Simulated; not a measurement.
# Charge states of V_O(2) in ZnWO₄

An O vacancy (V_O(2)) in ZnWO₄ (P2/c), in a supercell of 48 atoms, by r²SCAN, at geometries from PBEsol. The number in brackets tells inequivalent sites apart, in the order of the run's input. Formation energies are given with chemical potentials of the pure elements. For O this is the O-rich limit, where the defect costs the most; other conditions shift all charge states alike. The solid line is the lowest formation energy, dotted lines continue each charge state, and the slope is the charge.

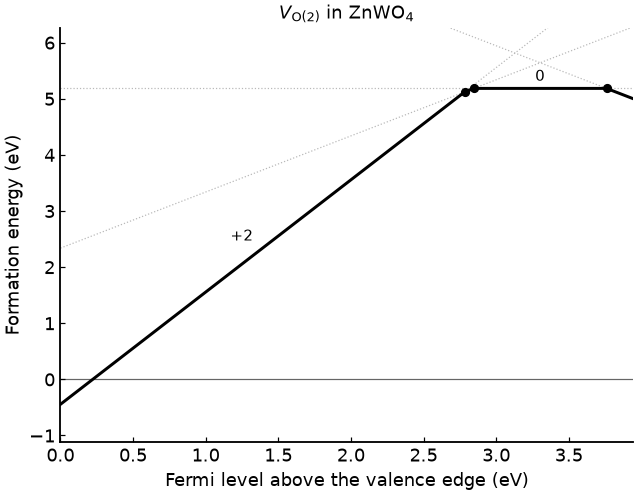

From the valence edge to the conduction edge the lowest charge state goes +2 → +1 → 0 → −1. The transition levels are ε(+2/+1) = 2.78 eV, ε(+1/0) = 2.85 eV and ε(0/−1) = 3.76 eV, counted from the valence edge. ε(0/−1) lies so close to a band edge that a cell of 48 atoms can't tell it from a shallow level. The range of +1 is narrower than the shift that the finite-size corrections give these levels, so it is uncertain. The formation energy is negative below about 0.2 eV; the crystal would take up the defect until the Fermi level leaves that range.

| charge state | formation energy at the valence edge (eV) | at the conduction edge (eV) |
| --- | --- | --- |
| +2 | −0.45 | 7.44 |
| +1 | 2.34 | 6.28 |
| 0 | 5.18 | 5.18 |
| −1 | 8.94 | 5.00 |

Charge states from +2 to −1 were run. The corrections for finite cell size reach 0.24 eV. The gap is 3.94 eV in r²SCAN, as a rule still less than the measured one.

Values given without a source come from calculations.

Wall times in the study that this comes from, which may hold more runs than are used here, all on 4 threads of Arm Neoverse V2, shared host:

| run | level | formula | atoms | charge | k-mesh | cutoff | wall time |
| --- | --- | --- | --- | --- | --- | --- | --- |
| SCF | r2SCAN, spin-polarised | Zn8W8O31 | 47 | -1 | 1×1×1 | 500 eV | 29 s |
| SCF | r2SCAN | Zn8W8O31 | 47 | 0 | 1×1×1 | 500 eV | 9.1 s |
| SCF | r2SCAN, spin-polarised | Zn8W8O31 | 47 | +1 | 1×1×1 | 500 eV | 28 s |
| SCF | r2SCAN | Zn8W8O31 | 47 | +2 | 1×1×1 | 500 eV | 9.6 s |
| SCF | r2SCAN | ZnWO4 | 48 | 0 | 1×1×1 | 500 eV | 9.4 s |
| place-levels (post-processing) | r2SCAN | Zn8W8O31 | 47 | 0 | – | – | 0.32 s |

Each time is that of one step. Some steps read the files of earlier runs, which need not all be listed here.
